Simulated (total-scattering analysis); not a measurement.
# Heating hcp Co: what happens to the pair distribution function

448 atoms of hcp Co were heated step by step at zero pressure. The method: classical molecular dynamics, 2NN MEAM potential (Wang, Kwon, Kim and Lee, npj Comput. Mater. 9, 60 (2023)). On the left stands the X-ray G(r) at four temperatures, each an average over 5.2 ps, on the right the mean square displacement along one direction.

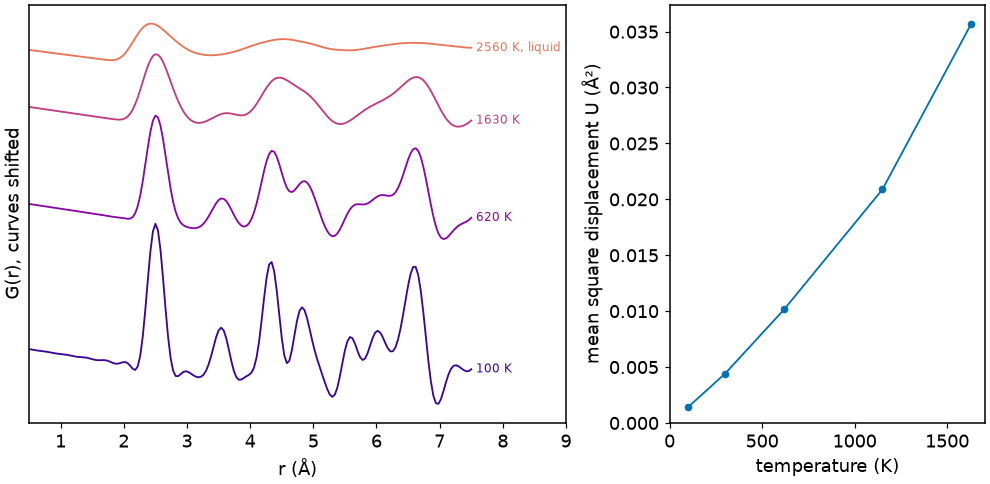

The peaks of G(r) are the distances between atoms; small ripples between them can come from the limited range of Q. Heating makes them wider and lower, since every atom swings further: U of Co grows from 0.0044 Å² at 300 K to 0.036 Å² at 1630 K. Over that range T rises 5.4-fold and U 8.1-fold, more than in proportion, since the vibrations aren't quite harmonic. The motion is classical, so U goes to zero with the temperature; real atoms keep their zero-point motion. The crystal still holds at 1630 K, and the run at 2560 K is liquid. The melting point can't be read off from that: a small perfect crystal without a surface overheats, so it may even lie below 1630 K.

Measured cost: 4.4 min on 1 thread of Intel Xeon Platinum 8375C at 2.90GHz (Ice Lake), shared host (LAMMPS, dynamics of 29037 steps in all, Co, 448 atoms).
